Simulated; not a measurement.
## Geometry relaxation, with input and output: ZnGe8 (part 1 of 3)

System: ZnGe8 (slab, 9 atoms in the cell).
Method: DFT PBEsol, scalar-relativistic, plane waves, PAW, no spin polarisation.

The structure derives from a Materials Project entry. The input holds or restrains some coordinates. Forces given for the steps count only the free coordinates. It belongs to a series of runs on one base structure; here: Zn put at a hollow Ge-Ge site. Figures and captions count atoms from 1; the log counts them from 0 in places.

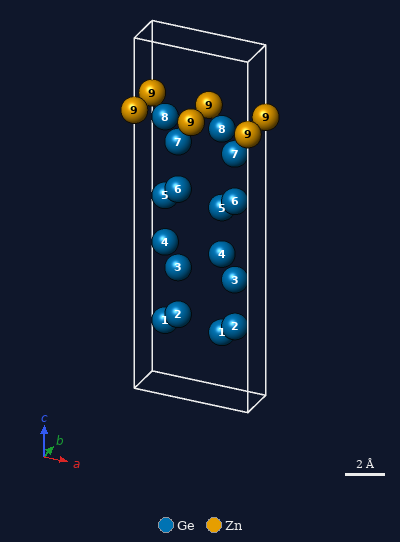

The structure as given in the input (spheres-only view of the 2 × 1 repeat of the cell, with the vacuum cut short, seen slightly off an axis; atoms are numbered from 1 in the order of the input). An atom can appear more than once, as a periodic image.

**Summary**

| quantity | value |
| --- | --- |
| outcome | converged under the restraints of the input |
| electrons treated | 124 |
| free energy | −37306.3844 eV |
| work function, top face | 3.99 eV |
| work function, bottom face | 4.77 eV |
| Fermi energy | 1.688 eV |
| gap on the k-point mesh | none (metallic) |
| final volume | 411.25 Å³ |
| work function (upper face) | 3.99 eV |
| largest force (length of the vector) at the end, held atoms and coordinates included | 0.190 eV/Å |
| hardware | 2 threads of Intel Xeon @ 2.50GHz (Skylake/Cascade Lake), 189 GiB of memory available, shared host |
| wall time | 3.9 min (CPU time 7.5 min) |
| peak memory | 0.9 GiB |

**Remarks**

The program warns: the exchange-correlation potential is rough where the density is thin.

**The input**
```yaml
crystal:
  lattice:
    - [3.9969678639, 0.0, 0.0]
    - [-1.9984839319, 3.4614757082, 0.0]
    - [0.0, 0.0, 29.7245268541]
  atoms:
    - { symbol: Ge, position: [0.3333333333, 0.6666666667, 0.2859591354] }
    - { symbol: Ge, position: [0.6666666667, 0.3333333333, 0.3138815026] }
    - { symbol: Ge, position: [0.6666666667, 0.3333333333, 0.3969174219] }
    - { symbol: Ge, position: [0.3333333333, 0.6666666667, 0.4248397891] }
    - { symbol: Ge, position: [0.3333333333, 0.6666666667, 0.5073401279] }
    - { symbol: Ge, position: [0.6666666667, 0.3333333333, 0.535925867] }
    - { symbol: Ge, position: [0.6666666667, 0.3333333333, 0.6200200153] }
    - { symbol: Ge, position: [0.3333333333, 0.6666666667, 0.647019037] }
    - { symbol: Zn, position: [0.0, 0.0, 0.6719143029] }
basis:
  ecutwfc: 420
kpoints:
  mp_grid: { grid: [9, 9, 1] }
hamiltonian:
  xc: pbesol
scf:
  occupations: { method: gaussian, width: 0.1 }
output:
  forces: true
  eigenvalues: true
  write_density: true
  write_potential: true
  elf: true
  volumetric_format: npy
relax:
  adjacent_minimum: "off"
  f_tol: 0.03
  max_steps: 70
  constraints: [{ sites: [0, 1, 2, 3] }]
efield:
  axis: 3
  dipole_correction: true
  ramp_width: 0.04
```

Run as:
```bash
dft run input.yaml --threads 2 --pin off --max-ram 5120MiB --backend cpu --events-out ev --progress --plain --runs-dir out
```

**What the program printed**
```
Engine: dft, x86_64-unknown-linux-gnu
Pseudopotentials: kind: paw
Pseudopotential: Ge, paw, valence charge 14, recommended cutoff 420 eV (normal), Ge.paw
Pseudopotential: Zn, paw, valence charge 12, recommended cutoff 420 eV (normal), Zn.paw
Functional definition: PBEsol
  exchange = pbesol_x
  correlation = pbesol_c
Crystal: 9 atoms, lattice volume = 411.251 Å³
Basis set: ecut = 420 eV, 8091 PW (Γ), exchange–correlation on 54×54×400 points (8 copies of the dense FFT grid, shifted against one another)
Bands: 75, of which v1, the nominal top of the filled ones, is band 62 counted from 1 (61 counted from 0)
Symmetry: 6 space group operations
Space group: P3m1 (ITA 156), of the structure as read, at distance tolerance 7.4e-5 Å
k-points: 12 of 81 (time reversal used)
Non-local potential: Ge, projectors of the file, l = 0: 2, l = 1: 2, l = 2: 3, l = 3: 1
Non-local potential: Zn, projectors of the file, l = 0: 2, l = 1: 2, l = 2: 3, l = 3: 1
PAW form: soft (Blöchl's): semilocal exchange-correlation on the pseudo side does not see the compensation charge
PAW frozen core: Ge, regenerated for the run's functional, and the local potential with it (the file was generated under x = pbe(κ = 0.804, μ = 0.2195149727645171), c = pbe(β = 0.06672455060314922))
PAW frozen core: Zn, regenerated for the run's functional, and the local potential with it (the file was generated under x = pbe(κ = 0.804, μ = 0.2195149727645171), c = pbe(β = 0.06672455060314922))
PAW one-centre angular grid: Ge, 590 points (default); XC on 64 Gauss nodes
PAW one-centre angular grid: Zn, 590 points (default); XC on 64 Gauss nodes
Initial density: superposition of atomic densities (neutral atoms: chi_scale 0, normalization atom), corrected by the library's trained network
Initial wavefunctions: pseudopotential atomic-orbital guess
Functional: x = pbesol(κ = 0.804, μ = 0.12345679012345678), c = pbesol(β = 0.046)
SCF iter   1: F=—  HF=-37305.772266 eV  |F-HF|=—  |Δ(HF+E_count)|=         —  Δρ=2.90e-3  dr2=6.35e-1  ethr=1.77e-3  p=0.064 e·Å  D=2.83e-2 V/Å  ΔV_dip=-0.84 eV  dr2_dipole=3.44e-1  V_vac-E_F(+/−)=3.98/4.82 eV  ⟨swp⟩=7.2  Hψ=3521  notcnv=0  defer=8
efield: sawtooth ramp at fractional position 0.9589 (placed from the atoms, in the widest stretch of the axis that holds none; the zero of the levels goes with the place), width 0.0400; the density the first Hamiltonian is built on has a dipole p = 0.064 e·Å; the dipole correction subtracts the counter field D = 2.83e-2 V/Å, which shifts the + side's vacuum level by -0.84 eV against the − side's; the planar-averaged density in the ramp window peaks in size at 2.1e-5 e/Å³
preconditioner: auto → LDOS  [metal: Δε(μ)=0.039 eV  Ē_g=21.082 eV  σ=0.100 eV  W_gap=0.21  n_scr=98 (ndim 8)  ℏωp=20.4 eV  f_vac=0.514  D(μ)=6.19/eV (n_scr^D=14)  β→1.0]
SCF iter   2: F=—  HF=-37305.757417 eV  |F-HF|=—  |Δ(HF+E_count)|=   1.48e-2  Δρ=2.56e-3  dr2=2.72e-2  ethr=5.12e-4  p=0.053 e·Å  D=2.34e-2 V/Å  ΔV_dip=-0.70 eV  dr2_dipole=5.93e-3  V_vac-E_F(+/−)=4.10/4.80 eV  ⟨swp⟩=2.0  Hψ=1332  notcnv=0  defer=71
SCF iter   3: F=—  HF=-37305.757889 eV  |F-HF|=—  |Δ(HF+E_count)|=   4.73e-4  Δρ=2.48e-3  dr2=2.87e-2  ethr=2.20e-5  p=0.052 e·Å  D=2.31e-2 V/Å  ΔV_dip=-0.69 eV  dr2_dipole=7.01e-3  V_vac-E_F(+/−)=4.09/4.78 eV  ⟨swp⟩=2.9  Hψ=1606  notcnv=0  defer=71
SCF iter   4: F=—  HF=-37305.750415 eV  |F-HF|=—  |Δ(HF+E_count)|=   7.47e-3  Δρ=4.96e-4  dr2=9.52e-4  ethr=2.20e-5  p=0.049 e·Å  D=2.15e-2 V/Å  ΔV_dip=-0.64 eV  dr2_dipole=5.49e-5  V_vac-E_F(+/−)=4.13/4.77 eV  ⟨swp⟩=2.0  Hψ=1286  notcnv=0  defer=41
SCF iter   5: F=—  HF=-37305.749987 eV  |F-HF|=—  |Δ(HF+E_count)|=   4.28e-4  Δρ=1.26e-4  dr2=1.71e-4  ethr=7.68e-7  p=0.048 e·Å  D=2.09e-2 V/Å  ΔV_dip=-0.62 eV  dr2_dipole=1.40e-5  V_vac-E_F(+/−)=4.14/4.76 eV  ⟨swp⟩=2.8  Hψ=1521  notcnv=0  defer=41
SCF iter   6: F=—  HF=-37305.749976 eV  |F-HF|=—  |Δ(HF+E_count)|=   1.19e-5  Δρ=5.15e-5  dr2=4.73e-5  ethr=1.38e-7  p=0.046 e·Å  D=2.04e-2 V/Å  ΔV_dip=-0.61 eV  dr2_dipole=2.94e-7  V_vac-E_F(+/−)=4.15/4.76 eV  ⟨swp⟩=2.0  Hψ=1513  notcnv=0  defer=41
SCF iter   7: F=-37305.749954 eV  HF=-37305.749970 eV  |F-HF|=1.58e-5  |Δ(HF+E_count)|=   5.67e-6  Δρ=2.37e-5  dr2=1.72e-5  ethr=1.81e-8  p=0.046 e·Å  D=2.03e-2 V/Å  ΔV_dip=-0.60 eV  dr2_dipole=1.71e-6  V_vac-E_F(+/−)=4.15/4.75 eV  ⟨swp⟩=19.4  Hψ=9464  notcnv=0
SCF 1 converged in 7 iterations: F = -37305.749954 eV  dr2 = 1.72e-5
  greatest PAW one-centre occupation: 0.998 electrons in one spin orbital (limit 2), on the Ge atom at site 6 (counted from 0), in its partial waves of l = 2
relax step   1: F+E_penalty+E_count = -37305.74995402 eV  Δ(F+E_penalty+E_count) = +0.000e0 eV  max|allowed force component| = 2.003e0 eV/Å  Δτ_max = 0.0000 Å  (7 SCF iters, dr2 threshold 2.25e-5 eV, accepted)
Initial density: handed on by an earlier stage of this run
Initial wavefunctions: those handed on with the density
iter 1 solved again at ethr=9.55e-5 eV; its pass at ethr=3.10e-3 eV (dr2=1.18e-1 eV) is discarded
SCF iter   1: F=—  HF=-37306.200822 eV  |F-HF|=—  |Δ(HF+E_count)|=         —  Δρ=3.34e-3  dr2=1.24e-1  ethr=9.55e-5  p=0.046 e·Å  D=2.03e-2 V/Å  ΔV_dip=-0.60 eV  dr2_dipole=5.22e-2  V_vac-E_F(+/−)=4.15/4.75 eV  ⟨swp⟩=1.8  Hψ=3044  notcnv=0  defer=61
efield: sawtooth ramp at fractional position 0.9589 (handed on by an earlier solve), width 0.0400; the density the first Hamiltonian is built on has a dipole p = 0.046 e·Å; the dipole correction subtracts the counter field D = 2.03e-2 V/Å, which shifts the + side's vacuum level by -0.60 eV against the − side's; the planar-averaged density in the ramp window peaks in size at 1.9e-5 e/Å³
preconditioner: auto → LDOS  [metal: Δε(μ)=0.041 eV  Ē_g=21.100 eV  σ=0.100 eV  W_gap=0.23  n_scr=98 (ndim 8)  ℏωp=20.4 eV  f_vac=0.507  D(μ)=6.96/eV (n_scr^D=16)  β→1.0]
SCF iter   2: F=—  HF=-37306.194416 eV  |F-HF|=—  |Δ(HF+E_count)|=   6.41e-3  Δρ=1.98e-3  dr2=1.46e-2  ethr=9.55e-5  p=0.048 e·Å  D=2.12e-2 V/Å  ΔV_dip=-0.63 eV  dr2_dipole=5.55e-5  V_vac-E_F(+/−)=4.11/4.74 eV  ⟨swp⟩=2.0  Hψ=1160  notcnv=0  defer=61
SCF iter   3: F=—  HF=-37306.193974 eV  |F-HF|=—  |Δ(HF+E_count)|=   4.42e-4  Δρ=1.70e-3  dr2=1.72e-2  ethr=1.18e-5  p=0.047 e·Å  D=2.05e-2 V/Å  ΔV_dip=-0.61 eV  dr2_dipole=5.41e-3  V_vac-E_F(+/−)=4.13/4.74 eV  ⟨swp⟩=2.4  Hψ=1696  notcnv=0  defer=63
SCF iter   4: F=—  HF=-37306.189805 eV  |F-HF|=—  |Δ(HF+E_count)|=   4.17e-3  Δρ=4.58e-4  dr2=8.11e-4  ethr=1.18e-5  p=0.048 e·Å  D=2.09e-2 V/Å  ΔV_dip=-0.62 eV  dr2_dipole=9.68e-7  V_vac-E_F(+/−)=4.12/4.74 eV  ⟨swp⟩=2.0  Hψ=1047  notcnv=0  defer=63
SCF iter   5: F=—  HF=-37306.189555 eV  |F-HF|=—  |Δ(HF+E_count)|=   2.50e-4  Δρ=9.00e-5  dr2=1.08e-4  ethr=6.54e-7  p=0.048 e·Å  D=2.11e-2 V/Å  ΔV_dip=-0.63 eV  dr2_dipole=3.31e-5  V_vac-E_F(+/−)=4.11/4.74 eV  ⟨swp⟩=2.0  Hψ=1288  notcnv=0  defer=62
SCF iter   6: F=-37306.189535 eV  HF=-37306.189551 eV  |F-HF|=1.60e-5  |Δ(HF+E_count)|=   4.18e-6  Δρ=3.98e-5  dr2=1.51e-5  ethr=8.06e-8  p=0.048 e·Å  D=2.12e-2 V/Å  ΔV_dip=-0.63 eV  dr2_dipole=8.51e-7  V_vac-E_F(+/−)=4.11/4.74 eV  ⟨swp⟩=17.7  Hψ=9020  notcnv=0
SCF 2 converged in 6 iterations: F = -37306.189535 eV  dr2 = 1.51e-5
relax step   2: F+E_penalty+E_count = -37306.18953499 eV  Δ(F+E_penalty+E_count) = -4.396e-1 eV  max|allowed force component| = 7.402e-1 eV/Å  Δτ_max = 0.1946 Å  (6 SCF iters, dr2 threshold 1.00e-4 eV, accepted)
SCF iter   1: F=—  HF=-37306.321051 eV  |F-HF|=—  |Δ(HF+E_count)|=         —  Δρ=2.42e-3  dr2=2.34e-1  ethr=6.78e-4  p=0.048 e·Å  D=2.12e-2 V/Å  ΔV_dip=-0.63 eV  dr2_dipole=1.42e-1  V_vac-E_F(+/−)=4.13/4.76 eV  ⟨swp⟩=4.9  Hψ=2089  notcnv=0  defer=55
efield: sawtooth ramp at fractional position 0.9589 (handed on by an earlier solve), width 0.0400; the density the first Hamiltonian is built on has a dipole p = 0.048 e·Å; the dipole correction subtracts the counter field D = 2.12e-2 V/Å, which shifts the + side's vacuum level by -0.63 eV against the − side's; the planar-averaged density in the ramp window peaks in size at 2.9e-5 e/Å³
preconditioner: auto → LDOS  [metal: Δε(μ)=0.012 eV  Ē_g=21.026 eV  σ=0.100 eV  W_gap=0.07  n_scr=98 (ndim 8)  ℏωp=20.4 eV  f_vac=0.502  D(μ)=7.27/eV (n_scr^D=16)  β→1.0]
SCF iter   2: F=—  HF=-37306.315433 eV  |F-HF|=—  |Δ(HF+E_count)|=   5.62e-3  Δρ=1.64e-3  dr2=1.13e-2  ethr=1.89e-4  p=0.052 e·Å  D=2.29e-2 V/Å  ΔV_dip=-0.68 eV  dr2_dipole=4.06e-5  V_vac-E_F(+/−)=4.07/4.75 eV  ⟨swp⟩=2.0  Hψ=1304  notcnv=0  defer=66
SCF iter   3: F=—  HF=-37306.315423 eV  |F-HF|=—  |Δ(HF+E_count)|=   1.08e-5  Δρ=1.57e-3  dr2=1.86e-2  ethr=9.10e-6  p=0.050 e·Å  D=2.21e-2 V/Å  ΔV_dip=-0.66 eV  dr2_dipole=7.40e-3  V_vac-E_F(+/−)=4.10/4.76 eV  ⟨swp⟩=2.5  Hψ=1125  notcnv=0  defer=66
SCF iter   4: F=—  HF=-37306.312048 eV  |F-HF|=—  |Δ(HF+E_count)|=   3.37e-3  Δρ=4.37e-4  dr2=6.82e-4  ethr=9.10e-6  p=0.051 e·Å  D=2.27e-2 V/Å  ΔV_dip=-0.67 eV  dr2_dipole=7.58e-5  V_vac-E_F(+/−)=4.08/4.75 eV  ⟨swp⟩=2.0  Hψ=1257  notcnv=0  defer=60
SCF iter   5: F=—  HF=-37306.311817 eV  |F-HF|=—  |Δ(HF+E_count)|=   2.31e-4  Δρ=6.23e-5  dr2=7.05e-5  ethr=5.50e-7  p=0.052 e·Å  D=2.29e-2 V/Å  ΔV_dip=-0.68 eV  dr2_dipole=9.22e-6  V_vac-E_F(+/−)=4.07/4.75 eV  ⟨swp⟩=2.7  Hψ=1087  notcnv=0  defer=60
SCF iter   6: F=-37306.311794 eV  HF=-37306.311818 eV  |F-HF|=2.46e-5  |Δ(HF+E_count)|=   1.35e-6  Δρ=3.15e-5  dr2=2.35e-5  ethr=2.76e-8  p=0.053 e·Å  D=2.31e-2 V/Å  ΔV_dip=-0.69 eV  dr2_dipole=2.70e-6  V_vac-E_F(+/−)=4.07/4.76 eV  ⟨swp⟩=18.3  Hψ=9568  notcnv=0
SCF 3 converged in 6 iterations: F = -37306.311794 eV  dr2 = 2.35e-5
  greatest PAW one-centre occupation: 0.998 electrons in one spin orbital (limit 2), on the Ge atom at site 0 (counted from 0), in its partial waves of l = 2
relax step   3: F+E_penalty+E_count = -37306.31179375 eV  Δ(F+E_penalty+E_count) = -1.223e-1 eV  max|allowed force component| = 3.547e-1 eV/Å  Δτ_max = 0.1946 Å  (6 SCF iters, dr2 threshold 3.42e-5 eV, accepted)
```
